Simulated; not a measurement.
# O_i (6-fold void) in TiO2 (Pbcn), charge 0, part 2 of 2

Wanted: the geometry of O_i (6-fold void) at charge 0 in TiO2 (Pbcn), and the states that it brings. We take a cell of 96 host atoms with 1 O put in.

Plane-wave PAW DFT, r2SCAN and PBEsol; relaxation and single points of a defect supercell.

So far. Step 2 (Relaxing the atoms, r2SCAN): Among the atoms that came to bonding distance: O12–O97 1.42 Å (from 1.97).

### Step 3. Single point

Level of this step: plane-wave PAW DFT, r2SCAN; single point of a neutral defect supercell on the structure relaxed with r2SCAN; PAW set soft_1.

Defect states can disperse in a cell of this size, so the energy is taken again at a 2×2×2 shifted mesh, on the relaxed structure. This run also reports how far each state near the gap is spread.

The sampling is now a 2×2×2 shifted mesh.

q0.point/input.yaml reads:

```yaml
crystal:
  checkpoint: "../q0.relax.run"
  host: checkpoint
basis:
  ecutwfc: 500
  xc_grid: 2
hamiltonian:
  xc: r2scan
  pseudopotentials: { kind: paw, paw: { folder: soft_1 } }
kpoints:
  mp_grid: { grid: [2, 2, 2], shift: [0.5, 0.5, 0.5] }
scf:
  occupations: { method: fermi_dirac, width: 0.01 }
  max_iter: 60
output:
  forces: true
  eigenvalues: true
  charged_corrections:
    epsilon: [8.12, 6.56, 7.66]
    static_epsilon: [96.87, 32.6, 88.34]
    defect_position: [0.0, 0.308589, 0.375]
  eigenstates: { localisation: true }
  populations: true
  band_densities: [{ bands: [v1, v1] }, { bands: [c1, c1] }]
  write_density: true
  write_potential: true
  volumetric_format: npy
  elf: true
checkpoint:
  read: "../q0.relax.run"
  write: "../q0.point.run"
  compress: false
  write_wavefunctions: false
  write_every: 100000
```

Started as:

```
$ dft run input.yaml --threads 32 --pin off --max-ram 56524MiB --backend cuda --events-out ev --progress --plain --runs-dir out --max-vram 78GiB
```

Numbers of over 12 decimals in the logs are rounded to 6 here.

Output:

```text
[...]
crystal.checkpoint: the structure is that of <dir>, a `relax` run, at its step 23: its result, under r2scan at a charge of 0 e; 97 atoms read, 0 with a starting moment; crystal.structure_sha256 for this input is
[...]
Crystal: 97 atoms, lattice volume = 981.528 Å³
Basis set: ecut = 500 eV, 24899 PW (Γ), exchange–correlation on 144×162×144 points (8 copies of the dense FFT grid, shifted against one another)
Bands: 484, of which v1, the nominal top of the filled ones, is band 387 counted from 1 (386 counted from 0)
Symmetry: 1 space group operations
[...]
k-points: 4 of 8 (time reversal used)
[...]
Stability of the state it starts from, as read at its close in the unpolarized treatment: not read negative (Ritz values of 1 − χ₀K, real part plus size of imaginary part, from 1.0 to 1.3, by its mixing steps under no symmetry)
[...]
iter 1 solved again at ethr=3.56e-8 eV; its pass at ethr=3.10e-3 eV (dr2=2.75e-4 eV) is discarded
[...]
SCF iter   6: F=-117245.448561 eV  HF=-117245.448561 eV  |F-HF|=1.13e-8  |Δ(HF+E_count)|=   4.57e-8  Δρ=1.62e-6  dr2=2.56e-8  dr2_τ=2.26e-9  ethr=1.29e-11  ⟨swp⟩=6.0  Hψ=10352  notcnv=0
SCF 1 converged in 6 iterations: F = -117245.448561 eV  dr2 = 2.56e-8
[...]
SCF converged after 6 iterations
Free energy (F): -117245.448561 eV
[...]
--- Löwdin populations: 97 sites ---
  site symbol       q [e]
     0     Ti     10.5157
     1     Ti     10.5096
  [... 1 atom left out ...]
     3     Ti     10.5460
  [... 1 atom left out ...]
     5      O      6.7022
  [... 1 atom left out ...]
     7      O      6.7034
  [... 40 atoms left out ...]
    48     Ti     10.5033
  [... 5 atoms left out ...]
    54      O      6.7103
  [... 1 atom left out ...]
    56      O      6.7107
  [... 7 atoms left out ...]
    64      O      6.6972
  [... 31 atoms left out ...]
    96      O      6.3904
  spilling = 0.003228 (of n_electrons = 774.000000)
--- Band densities, each state counted as filled ---
  window                                       electrons  max residual (eV)  cut levels
  bands: [v1, v1]                               2.000000             1.3e-9           0
  bands: [c1, c1]                               2.000000             1.9e-5           0
```

Run time: 5 s. Hardware: 1 × NVIDIA GB200 with 32 threads of Arm Neoverse V2, shared host; peak memory 2.9 GiB; 41 s of CPU time.

In the SCF lines HF is the Harris–Foulkes energy and dr2 the Hartree energy of the density residual, in eV; the loop may stop once dr2 is under the threshold and the program's other checks hold. Hψ counts applications of the Hamiltonian.

Under r2SCAN at a 2×2×2 shifted mesh the largest force component on this structure is 0.03 eV/Å.

States next to the filling edge at the first k-point, on the run's own zero (eigenstates.tsv). The participation number counts the atoms that a state is spread over, of 97; bands count from 0.

| spin | band | energy (eV) | occupation | participation | largest share on | share |
| --- | --- | --- | --- | --- | --- | --- |
| both | 381 | 8.448 | 2.00 | 45.7 | O36 | 0.06 |
| both | 382 | 8.462 | 2.00 | 48.3 | O82 | 0.05 |
| both | 383 | 8.509 | 2.00 | 34.0 | O59 | 0.07 |
| both | 384 | 8.572 | 2.00 | 35.8 | O30 | 0.08 |
| both | 385 | 8.650 | 2.00 | 14.5 | O23 | 0.20 |
| both | 386 | 8.955 | 2.00 | 7.0 | O12 | 0.29 |
| both | 387 | 11.818 | 0.00 | 36.3 | Ti15 | 0.07 |
| both | 388 | 11.830 | 0.00 | 34.1 | Ti26 | 0.07 |
| both | 389 | 11.844 | 0.00 | 36.2 | Ti75 | 0.06 |
| both | 390 | 11.850 | 0.00 | 29.0 | Ti15 | 0.10 |
| both | 391 | 11.883 | 0.00 | 35.2 | Ti61 | 0.06 |

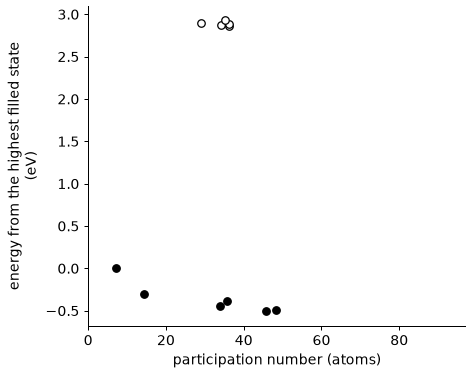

States next to the filling edge at the first k-point: energy against spread. Filled marks are occupied, open marks empty.

Under r2SCAN at the first k-point of a 2×2×2 shifted mesh, the highest filled state is spread over 7 of 97 atoms, and the lowest empty one, 2.86 eV above it, is spread over 36 of 97 atoms.

### Step 4. Single point on the relaxed structure, PBEsol

PBEsol on the same structure is run to see how far the result rests on the functional, though not on the errors that semilocal functionals share; the sampling changes too, to one point at (¼, ¼, ¼), so differences hold both changes. This run also reports how far each state near the gap is spread.

The sampling is now one point at (¼, ¼, ¼).

q0.pbesol/input.yaml reads:

```yaml
crystal:
  checkpoint: "../q0.relax.run"
  host: checkpoint
basis:
  ecutwfc: 420
  xc_grid: 2
hamiltonian:
  xc: pbesol
  pseudopotentials: { kind: paw, paw: { folder: soft_1 }, xc_functional: pbe }
kpoints:
  mp_grid: { grid: [1, 1, 1], shift: [0.25, 0.25, 0.25] }
scf:
  occupations: { method: fermi_dirac, width: 0.01 }
  max_iter: 60
output:
  forces: true
  eigenvalues: true
  charged_corrections:
    epsilon: [8.12, 6.56, 7.66]
    static_epsilon: [96.87, 32.6, 88.34]
    defect_position: [0.0, 0.308589, 0.375]
  eigenstates: { localisation: true }
  populations: true
  band_densities: [{ bands: [v1, v1] }, { bands: [c1, c1] }]
  write_density: true
  write_potential: true
  volumetric_format: npy
  elf: true
checkpoint:
  write: "../q0.pbesol.run"
  compress: false
  write_wavefunctions: false
  write_every: 100000
```

Output:

```text
[...]
Crystal: 97 atoms, lattice volume = 981.528 Å³
Basis set: ecut = 420 eV, 19195 PW (Γ), exchange–correlation on 128×150×144 points (8 copies of the dense FFT grid, shifted against one another)
Bands: 484, of which v1, the nominal top of the filled ones, is band 387 counted from 1 (386 counted from 0)
Symmetry: 1 space group operations
[...]
k-points: 1
[...]
SCF iter   1: F=—  HF=-115756.305640 eV  |F-HF|=—  |Δ(HF+E_count)|=         —  Δρ=6.65e-2  dr2=6.05e1  ethr=3.10e-3  ⟨swp⟩=4.0  Hψ=1463  notcnv=0  defer=3
[...]
SCF iter   6: F=—  HF=-115751.000369 eV  |F-HF|=—  |Δ(HF+E_count)|=   7.75e-3  Δρ=7.84e-4  dr2=6.78e-3  ethr=8.11e-6  ⟨swp⟩=5.0  Hψ=857  notcnv=0  defer=73
[...]
SCF iter   9: F=—  HF=-115751.002774 eV  |F-HF|=—  |Δ(HF+E_count)|=   5.57e-3  Δρ=2.61e-5  dr2=8.12e-6  ethr=9.68e-9  ⟨swp⟩=2.0  Hψ=767  notcnv=0  defer=73
[...]
SCF iter  11: F=-115751.002775 eV  HF=-115751.002775 eV  |F-HF|=1.41e-8  |Δ(HF+E_count)|=   1.48e-7  Δρ=2.28e-6  dr2=5.01e-8  ethr=1.29e-11  ⟨swp⟩=21.0  Hψ=5083  notcnv=0
SCF 1 converged in 11 iterations: F = -115751.002775 eV  dr2 = 5.01e-8
[...]
SCF converged after 11 iterations
Free energy (F): -115751.002775 eV
[...]
--- Löwdin populations: 97 sites ---
  site symbol       q [e]
     0     Ti     10.6319
     1     Ti     10.6256
  [... 1 atom left out ...]
     3     Ti     10.6639
  [... 1 atom left out ...]
     5      O      6.6437
  [... 1 atom left out ...]
     7      O      6.6449
  [... 40 atoms left out ...]
    48     Ti     10.6202
  [... 5 atoms left out ...]
    54      O      6.6514
  [... 1 atom left out ...]
    56      O      6.6522
  [... 7 atoms left out ...]
    64      O      6.6387
  [... 31 atoms left out ...]
    96      O      6.3501
  spilling = 0.003295 (of n_electrons = 774.000000)
--- Band densities, each state counted as filled ---
  window                                       electrons  max residual (eV)  cut levels
  bands: [v1, v1]                               2.000000            9.4e-10           0
  bands: [c1, c1]                               2.000000             1.5e-4           0
```

Wall time 2.7 s (1 × NVIDIA GB200 with 32 threads); peak memory 1.4 GiB.

Under PBEsol at one point at (¼, ¼, ¼) the largest force component on this structure is 0.08 eV/Å.

Under PBEsol at one point at (¼, ¼, ¼), the highest filled state is spread over 7 of 97 atoms, and the lowest empty one, 2.49 eV above it, is spread over 38 of 97 atoms.

From the caveats of place-levels on the r2SCAN run of this state at a 2×2×2 shifted mesh, each cut to its opening words:

- charge 0: its displacements don't fall off away from the defect: farther atoms stand 0.036 Å off the host's places

### Step 5. Results

```
charge                                                                     : 0
total moment                                                               : none, the run has no spin polarisation
energy gained in the first finished relaxation of this state as set up     : 7.14 eV, from the start as set up
largest displacement from the places given at the start (r2SCAN)           : 1.55 Å
neighbours of O97 (r2SCAN)                                                 : O 1.42, Ti 2.08, Ti 2.16, Ti 2.22, O 2.40, O 2.57, O 2.59 Å
highest filled state at the first k-point (r2SCAN, 2×2×2 shifted mesh)     : spread over 7 of 97 atoms
lowest empty state at the first k-point (r2SCAN, 2×2×2 shifted mesh)       : 2.86 eV above it, spread over 36 of 97 atoms
highest filled state at the first k-point (PBEsol, one point at (¼, ¼, ¼)) : spread over 7 of 97 atoms
lowest empty state at the first k-point (PBEsol, one point at (¼, ¼, ¼))   : 2.49 eV above it, spread over 38 of 97 atoms
```

What this shows: At charge 0 the cell relaxes by 7.14 eV from its start (a figure that depends in part on that start) in its first finished relaxation; after the last one (r2SCAN) atoms stand up to 1.55 Å from the places given at the start; at the first k-point (r2SCAN, 2×2×2 shifted mesh) the highest filled state is spread over 7 of 97 atoms and the lowest empty one lies 2.86 eV above it. place-levels (r2SCAN) holds charge 0 at 0 μB (lowest) and 2 μB (1.80 eV over the lowest), and puts (+1/0) at 0.89 eV and (0/−1) at 2.60 eV (no change of the lowest state) above the valence top, with a gap of 3.05 eV. The energy fell by 7.142 eV from the randomly displaced start; against the sites as typed, O97 ends farthest off, by 1.55 Å, once the mean shift is taken out. O97 ends 1.55 Å from where it was put, so the defect's name tells the start alone. What this leaves open (r2SCAN results): r2SCAN makes the gap too small and tends to spread out bound carriers.

[Logs are printed without paths, hosts, clocks, repeated set-up lines and the standing remarks that a program may print on its own settings, such as how far it seeks lower states.]

[Hosts, paths, dates, database ids (printed as entryN), source tags and the programs' standing remarks are cut or masked in the printed files.]

[A defect's name tells the site on which it was built; relaxed atoms can leave that site.]

[For some hosts the program warned that the k-mesh of the response run may be too coarse for force constants and the static dielectric constant; such warnings are not shown here.]
